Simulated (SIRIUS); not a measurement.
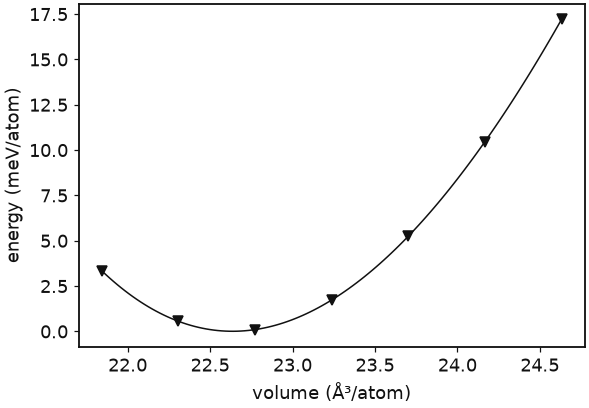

The picture above shows the energy against volume.

Calculation (SIRIUS 7.12.0): all-electron LAPW DFT, no spin polarisation; energies at scaled volumes of the given cell, shape and fractions fixed, counted from the fit's minimum, third-order Birch-Murnaghan fit. Level: WC.

Question: For which of these solids was it computed?
A. Sc, P6_3/mmc (No. 194)
B. Be, P6_3/mmc (No. 194)
C. Mg, P6_3/mmc (No. 194)

Answer: C, Mg: energy from 0.08 meV/atom to 17.21 meV/atom, V0 22.64 Å³/atom, B0 36.2 GPa. The others give: Be, energy from 0.29 meV/atom to 23.07 meV/atom, V0 7.858 Å³/atom, B0 123 GPa; Sc, energy from 0.16 meV/atom to 52.31 meV/atom, V0 23.65 Å³/atom, B0 57.7 GPa.

For Be, limits of the calculation: shape and atomic fractions are frozen while scaling, which makes layered, chain and framework solids too stiff.

For Mg, limits of the calculation: shape and atomic fractions are frozen while scaling, which makes layered, chain and framework solids too stiff.

For Sc, limits of the calculation: shape and atomic fractions are frozen while scaling, which makes layered, chain and framework solids too stiff.

Time and hardware: 3 timed runs behind this (WC equation of state; inputs of 2 atoms) took 1.7 to 4.9 min of wall time each, on one thread of Arm Neoverse V1 or Arm Neoverse V2. The hosts were shared with other jobs, which can slow a run.
